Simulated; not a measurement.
**Single-point calculation, with input and output: Hf3TiO8**

Hf3TiO8 (Immm, 12 atoms in the cell), computed with DFT PBE, scalar-relativistic, plane waves, PAW, no spin polarisation.

The structure derives from a Materials Project entry. It belongs to a series of runs on one base structure; here: band edges sought over the zone.

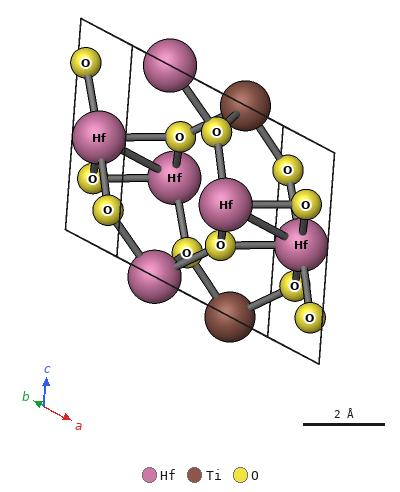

The structure (ball-and-stick view of the cell of the calculation, seen at an oblique angle). An atom can appear more than once, as a periodic image. Near neighbours in the periodic cell (some may lie outside the picture): Hf has 2 Hf at 3.17 Å and 6 O at 2.08 to 2.11 Å; Ti has 6 O at 1.99 to 2.04 Å; Hf has 6 O at 2.07 to 2.11 Å; O has 3 Hf at 2.07 to 2.08 Å; O has 2 Hf at 2.10 to 2.11 Å and 1 Ti at 1.99 to 2.04 Å.

**Input file**
```yaml
crystal:
  lattice:
    - [4.8223280414, -0.0007132058, -3.1728655228]
    - [-4.8223280414, 0.0007132058, -3.1728655228]
    - [-0.0007132058, 4.8223280414, 3.1728655228]
  atoms:
    - { symbol: Hf, position: [-1.35523e-05, 0.4999864477, 0.5] }
    - { symbol: Hf, position: [0.5000135523, 1.35523e-05, 0.5] }
    - { symbol: Ti, position: [0.75, 0.75, 0.0] }
    - { symbol: Hf, position: [0.25, 0.25, 0.0] }
    - { symbol: O, position: [0.9468097509, 0.25, 0.6968097509] }
    - { symbol: O, position: [0.4512811217, 0.75, 0.7012811217] }
    - { symbol: O, position: [-0.0130511745, 0.1773213624, 0.1903725369] }
    - { symbol: O, position: [0.5130511745, 0.7034237114, 0.1903725369] }
    - { symbol: O, position: [-0.0130511745, 0.7965762886, 0.8096274631] }
    - { symbol: O, position: [0.5130511745, 0.3226786376, 0.8096274631] }
    - { symbol: O, position: [0.5531902491, 0.25, 0.3031902491] }
    - { symbol: O, position: [0.0487188783, 0.75, 0.2987188783] }
basis:
  ecutwfc: 420
kpoints:
  mp_grid: { grid: [6, 6, 6] }
  band_path: { path: [VBM, CBM], npoints: 2 }
hamiltonian:
  xc: pbe
scf:
  occupations: { method: gaussian, width: 0.02 }
output:
  forces: true
  stress: true
  eigenvalues: true
checkpoint:
  read: start.run
  write: ck
  compress: false
  write_wavefunctions: false
  write_every: 100000
```

Command:
```bash
dft run input.yaml --threads 2 --pin off --max-ram 5120MiB --backend cpu --events-out ev --progress --plain --runs-dir out
```

**Output**
```
Engine: dft, aarch64-unknown-linux-gnu
Pseudopotentials: kind: paw
Pseudopotential: Hf, paw, valence charge 26, recommended cutoff 420 eV (normal), Hf.paw
Pseudopotential: Ti, paw, valence charge 12, recommended cutoff 420 eV (normal), Ti.paw
Pseudopotential: O, paw, valence charge 6, recommended cutoff 420 eV (normal), O.paw
Functional definition: PBE
  parameter kappa = 0.804
  parameter beta = 0.06672455060314922
  exchange = pbe_x(kappa = kappa, mu = beta*pi^2/3)
  correlation = pbe_c(beta = beta)
Crystal: 12 atoms, lattice volume = 147.569 Å³
Basis set: ecut = 420 eV, 2887 PW (Γ), exchange–correlation on 80×80×80 points (8 copies of the dense FFT grid, shifted against one another)
Bands: 83, of which v1, the nominal top of the filled ones, is band 69 counted from 1 (68 counted from 0)
Symmetry: 8 space group operations
Space group: Immm (ITA 71), of the structure as read, at distance tolerance 5.3e-5 Å
k-points: 46 of 216
Non-local potential: Hf, projectors of the file, l = 0: 3, l = 1: 2, l = 2: 2, l = 3: 3
Non-local potential: Ti, projectors of the file, l = 0: 3, l = 1: 2, l = 2: 3, l = 3: 1
Non-local potential: O, projectors of the file, l = 0: 2, l = 1: 2, l = 2: 1
PAW form: soft (Blöchl's): semilocal exchange-correlation on the pseudo side does not see the compensation charge
PAW one-centre angular grid: Hf, 590 points (default); XC on 64 Gauss nodes
PAW one-centre angular grid: Ti, 590 points (default); XC on 64 Gauss nodes
PAW one-centre angular grid: O, 110 points (default); XC on 64 Gauss nodes
Initial density: read from a saved state, or passed on in memory by an earlier SCF of this step, an earlier step, the calling program or the single point that the run made first
Initial wavefunctions: pseudopotential atomic-orbital guess
Functional: x = pbe(κ = 0.804, μ = 0.2195149727645171), c = pbe(β = 0.06672455060314922)
iter 1 solved again at ethr=8.21e-8 eV; its pass at ethr=3.10e-3 eV (dr2=1.13e-4 eV) is discarded
SCF iter   1: F=—  HF=-54223.231221 eV  |F-HF|=—  |Δ(HF+E_count)|=         —  Δρ=1.09e-6  dr2=1.40e-9  ethr=8.21e-8  ⟨swp⟩=3.0  Hψ=22753  notcnv=0
eigensolver tolerance schedule: the retry pair's looser diagonalisation over-reported the residual by 80652.96 of it (diagonalisation noise at an unbounded share of the residual, at the tolerance the schedule requests for it); recorded, not acted on — ethr = c·dr2/N_el stays at c = 1.0e-1
preconditioner: auto → Resta (q_TF=auto, 2.698 Å⁻¹)  ε∞=5.2  [insulator: Δε(μ)=2.567 eV  Ē_g=16.921 eV  σ=0.020 eV  W_gap=1.00  n_scr=46 (ndim 8)  ℏωp=34.9 eV  f_vac=0.080  D(μ)=0.00/eV (n_scr^D=0)  ε∞_Penn≈5.2]
SCF iter   2: F=—  HF=-54223.231224 eV  |F-HF|=—  |Δ(HF+E_count)|=   2.63e-6  Δρ=8.75e-7  dr2=1.18e-9  ethr=1.02e-12  ⟨swp⟩=7.1  Hψ=16201  notcnv=0
SCF iter   3: F=-54223.231224 eV  HF=-54223.231224 eV  |F-HF|=3.64e-10  |Δ(HF+E_count)|=  2.91e-11  Δρ=3.62e-7  dr2=1.66e-10  ethr=1.00e-12  ⟨swp⟩=1.2  Hψ=7851  notcnv=0
SCF 1 converged in 3 iterations: F = -54223.231224 eV  dr2 = 1.66e-10
  greatest PAW one-centre occupation: 0.999 electrons in one spin orbital (limit 2), on the Ti atom at site 2 (counted from 0), in its partial waves of l = 0
NSCF: frozen V_eff on 46 k-points
NSCF: frozen V_eff on 46 k-points
NSCF: frozen V_eff on 46 k-points
NSCF: frozen V_eff on 40 k-points
NSCF: frozen V_eff on 26 k-points
NSCF: frozen V_eff on 32 k-points
NSCF: frozen V_eff on 20 k-points
NSCF: frozen V_eff on 8 k-points
NSCF: frozen V_eff on 2 k-points
NSCF: frozen V_eff on 5 k-points
NSCF: frozen V_eff on 2 k-points
NSCF: frozen V_eff on 6 k-points
NSCF: frozen V_eff on 4 k-points
NSCF: frozen V_eff on 2 k-points
NSCF: frozen V_eff on 5 k-points
NSCF: frozen V_eff on 2 k-points
NSCF: frozen V_eff on 3 k-points
SCF converged after 3 iterations
Free energy (F): -54223.231224 eV
Harris-Foulkes:  -54223.231224 eV  (|F-HF|=3.64e-10)
Internal energy: -54223.231224 eV  (E = F + TS)
E sigma→0 (E₀):  -54223.231224 eV
Fermi energy:    12.631074 eV
--- Per-component energies (eV) ---
  E_band       = -458.326216
  E_kinetic    = 2931.041381
  E_local      = -21709.339602  (includes V_loc(G=0)·N_el)
  E_nonlocal   = -3342.589816
  E_hartree    = 9756.581836
  E_xc         = -1587.006901
  E_vxc        = -1672.414150  (∫ρ·V_xc dr)
  E_paw        = -23091.276567  (= ΣΔE_a)
  E_vpaw       = 3821.792317  (= ΣTr[D̂ρ^β])
  E_aug_tail   = 0.019989  (compensation charges beyond the density's cutoff)
  E_ewald      = -17180.661543
  E_smearing   = -0.000000  (= −TS)
  E_closure    = -0.000000  (closes the sum)
  Σ components = -54223.231224   (vs F -54223.231224, Δ=0.00e0)
--- Forces (eV/Å), atoms counted from 1 ---
  atom   1  Hf    -0.00000000    -0.00000000    -0.00013958
  atom   2  Hf     0.00000000     0.00000000     0.00013958
  atom   3  Ti     0.00000000     0.00000000     0.00000000
  atom   4  Hf     0.00000000     0.00000000     0.00000000
  atom   5  O     -0.00024364    -0.00024364     0.00000000
  atom   6  O     -0.00040955    -0.00040955     0.00000000
  atom   7  O      0.00096273    -0.00096273    -0.00040419
  atom   8  O      0.00096273    -0.00096273     0.00040419
  atom   9  O     -0.00096273     0.00096273    -0.00040419
  atom  10  O     -0.00096273     0.00096273     0.00040419
  atom  11  O      0.00024364     0.00024364    -0.00000000
  atom  12  O      0.00040955     0.00040955    -0.00000000
  max |Σ_I F_I| component: 2.17e-19 eV/Å
--- Stress (GPa, compression-positive) ---
        0.022287      -0.001862       0.000000
       -0.001862       0.022287      -0.000000
        0.000000       0.000000       0.023308
  P = ⅓ Tr σ = 0.0226 GPa (0.226 kbar)
--- Band table (eV; the first three rows and the last of 46) ---
  k-point 0: bands = ["-49.2277", "-49.1614", "-49.1376", "-45.5320", "-21.8056", "-21.7362", "-21.7088", "-18.3532", "-18.1170", "-18.0901", "-18.0080", "-17.9074", "-17.8854", "-17.8789", "-17.8560", "-17.6895", "-6.3265", "-5.4971", "-5.3237", "-5.0972", "-4.9361", "-4.7914", "-4.5563", "-4.5459", "0.9004", "0.9006", "0.9143", "0.9303", "0.9365", "0.9434", "0.9514", "0.9819", "0.9914", "0.9960", "0.9991", "1.0020", "1.0034", "1.0046", "1.0144", "1.0252", "1.0371", "1.0380", "1.0508", "1.0583", "1.0933", "5.8785", "6.4044", "7.0586", "7.1271", "7.2622", "7.3324", "7.3809", "7.8326", "7.8715", "8.1871", "8.2536", "8.9345", "9.3403", "9.3633", "9.4942", "9.7320", "10.1966", "10.3591", "10.6875", "10.7290", "10.8908", "10.9195", "10.9503", "11.3477", "13.9249", "14.0824", "14.2220", "14.9918", "16.0499", "16.3468", "16.3941", "16.4509", "16.8169", "16.8610", "17.0158", "17.8469", "17.9264", "17.9993"]
  k-point 1: bands = ["-49.2277", "-49.1614", "-49.1376", "-45.5320", "-21.8058", "-21.7361", "-21.7088", "-18.3594", "-18.1004", "-18.0804", "-18.0201", "-17.9195", "-17.8897", "-17.8733", "-17.8540", "-17.6897", "-6.2316", "-5.5049", "-5.3702", "-5.2306", "-4.8021", "-4.7214", "-4.6452", "-4.5924", "0.9007", "0.9017", "0.9146", "0.9322", "0.9362", "0.9440", "0.9513", "0.9829", "0.9912", "0.9924", "0.9983", "1.0025", "1.0045", "1.0051", "1.0145", "1.0252", "1.0372", "1.0390", "1.0406", "1.0590", "1.0844", "6.0827", "6.5515", "6.9312", "6.9986", "7.2210", "7.5806", "7.6419", "7.8566", "7.8822", "8.2142", "8.3389", "8.9836", "9.2721", "9.3053", "9.3814", "9.7342", "10.1073", "10.2877", "10.5179", "10.5515", "10.6401", "10.7512", "10.7775", "11.2535", "13.9923", "14.0920", "14.2250", "15.2087", "16.0016", "16.2437", "16.3493", "16.4500", "16.9542", "17.1895", "17.2590", "17.7440", "18.0068", "18.2105"]
  k-point 2: bands = ["-49.2276", "-49.1615", "-49.1376", "-45.5320", "-21.8060", "-21.7360", "-21.7088", "-18.3702", "-18.0628", "-18.0546", "-18.0393", "-17.9519", "-17.9154", "-17.8600", "-17.8440", "-17.6903", "-5.9731", "-5.5757", "-5.4116", "-5.3690", "-4.8557", "-4.7380", "-4.6623", "-4.5603", "0.9010", "0.9043", "0.9152", "0.9356", "0.9377", "0.9463", "0.9513", "0.9855", "0.9873", "0.9907", "0.9954", "1.0028", "1.0044", "1.0069", "1.0145", "1.0154", "1.0253", "1.0367", "1.0467", "1.0513", "1.0765", "6.5611", "6.7418", "6.7855", "6.9749", "7.6759", "7.6763", "7.7198", "7.9167", "8.0381", "8.4657", "8.6438", "8.7516", "9.0161", "9.2873", "9.3105", "9.5567", "9.7779", "9.8453", "10.0233", "10.2552", "10.4913", "10.5734", "10.5735", "11.0001", "13.9871", "14.1735", "14.1983", "15.6214", "15.9292", "16.1260", "16.3788", "16.6695", "17.2250", "17.5239", "17.5802", "17.6110", "18.0414", "18.0981"]
  k-point 45: bands = ["-49.2275", "-49.1615", "-49.1377", "-45.5320", "-21.8058", "-21.7366", "-21.7091", "-18.3548", "-18.1308", "-18.1023", "-18.0075", "-17.8972", "-17.8811", "-17.8715", "-17.8532", "-17.6904", "-5.8993", "-5.7950", "-5.2606", "-5.0423", "-5.0133", "-4.8719", "-4.6306", "-4.6139", "0.8981", "0.9013", "0.9145", "0.9357", "0.9357", "0.9439", "0.9541", "0.9804", "0.9897", "0.9910", "1.0001", "1.0023", "1.0054", "1.0063", "1.0143", "1.0255", "1.0349", "1.0385", "1.0389", "1.0542", "1.0745", "6.0701", "6.2122", "7.2788", "7.4189", "7.7708", "7.7748", "7.9317", "8.1195", "8.1813", "8.1898", "8.7724", "9.0440", "9.1460", "9.2005", "9.3163", "9.3908", "9.4588", "9.7026", "10.0693", "10.1772", "10.3177", "10.4346", "10.4837", "10.6135", "13.9145", "14.3706", "14.5339", "14.8539", "15.9978", "16.3614", "16.8064", "17.1198", "17.1921", "17.2760", "17.3763", "17.6951", "17.8971", "17.9275"]
```

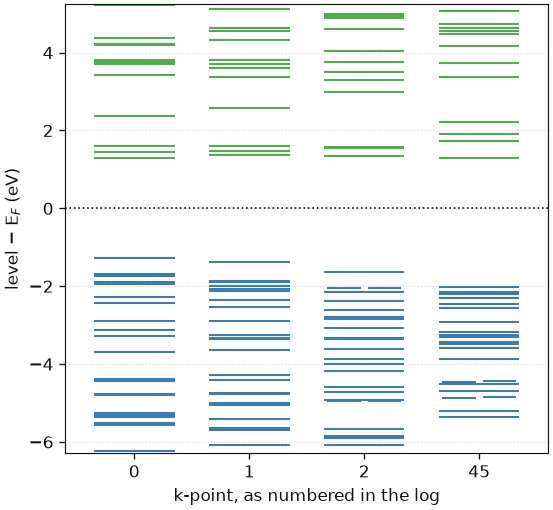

Kohn–Sham levels near the Fermi level (dotted) at the few k-points that the log prints; levels within 0.02 eV of each other stand side by side. Among these points the highest filled and lowest empty levels are 2.57 eV apart, which is the gap on the mesh.

**Key numbers**

```csv
quantity,value
outcome,converged
space group (tolerance 0.01 Å),Immm (71)
electrons treated,138
free energy,−54223.2312 eV
Fermi energy,12.631 eV
gap on the k-point mesh,2.57 eV
gap on the band path,2.57 eV
pressure,0.02 GPa
largest force (length of the vector),0.001 eV/Å
hardware,"2 threads of Arm Neoverse V1, 24 GiB of memory available, shared host"
wall time,67 s (CPU time 2.2 min)
peak memory,0.74 GiB
```

Spin–orbit coupling is left out, which matters for Hf.
